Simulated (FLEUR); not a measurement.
```
W Ti C
1.0
     3.06885    0.00000    0.00000
    -1.53442    2.65770    0.00000
     0.00000    0.00000   15.16651
W Ti C
3 3 6
Direct
  0.00000 0.00000 0.00000
  0.66667 0.33333 0.33333
  0.33333 0.66667 0.66667
  0.33333 0.66667 0.16667
  0.00000 0.00000 0.50000
  0.66667 0.33333 0.83333
  0.66667 0.33333 0.08396
  0.33333 0.66667 0.41729
  0.00000 0.00000 0.75063
  0.00000 0.00000 0.24937
  0.66667 0.33333 0.58271
  0.33333 0.66667 0.91604
```

Space group R-3m; a structure from a database of computed crystals, not necessarily the ambient phase.

These are results of Kohn-Sham DFT of a periodic cell, PBEsol, all-electron in FLEUR MaX-R8.1 (later development tree), not measurements.

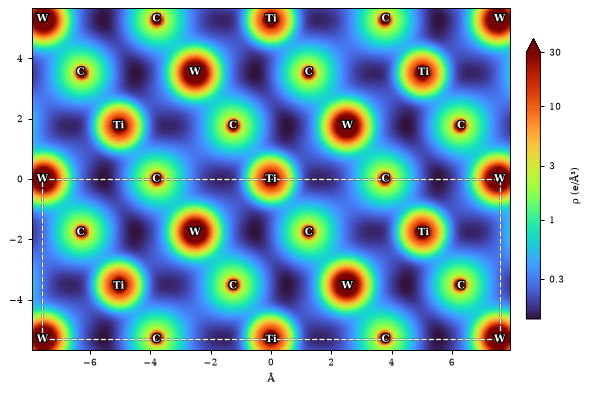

TiWC2. Electron density on the (110) plane of the conventional cell.

The calculation treats all electrons.

> What do the fields say about this system?

The plane passes through W, Ti and C nuclei. Ti–C (2.17 Å): the density is about 0.49 e/Å³ at the midpoint. W–C (2.18 Å): the density is about 0.67 e/Å³ at the midpoint. Between the atoms the lowest density in this plane is 0.13 e/Å³.

The PBEsol band structure behind this (4 atoms in its input) took 11 min on one thread of Intel Xeon at 2.5 GHz (Skylake/Cascade Lake). The command was `inpgen -f crystal.txt -profile fastHighL; fleur_MPI; fleur_MPI (bands)`. The host was shared with other jobs, which can slow a run.
